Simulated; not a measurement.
# BN: crystal structure

BN, hexagonal, space group P6₃mc (No. 186), with a = 2.541 Å and c = 4.203 Å. The picture shows the structure after relaxing cell and atoms with PBE with D3(BJ) dispersion.

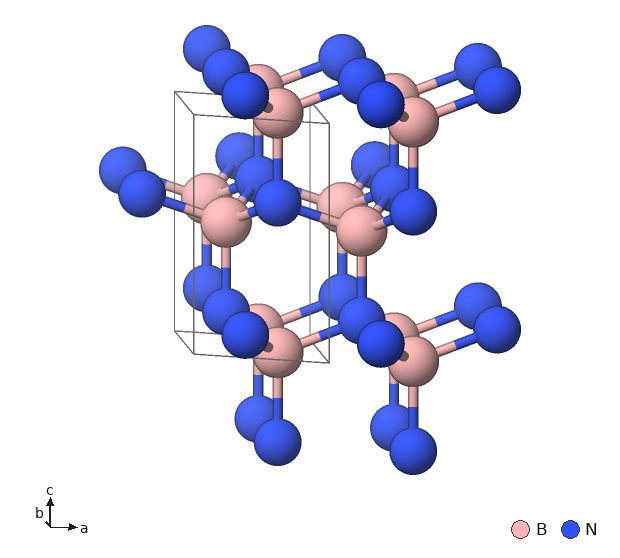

Thin lines mark the conventional cell. Atoms beyond the cell are drawn where they complete the neighbours of those inside.

Around each B lie four N, at the corners of a tetrahedron, 1.56–1.57 Å away. The BN₄ tetrahedra share corners with one another. Each N is bound to four B. Taken together, the bonds run through the whole crystal in three dimensions.

With 2 formula units in a cell of 23.5 Å³ the density is 3.51 g/cm³.

Measured cost: 2.9 s on 4 threads of Intel Xeon Platinum 8375C at 2.90GHz (Ice Lake), shared host (cell relaxation, PBE+D3(BJ), BN, 4 atoms, k-mesh 9×9×6, cutoff 420 eV).
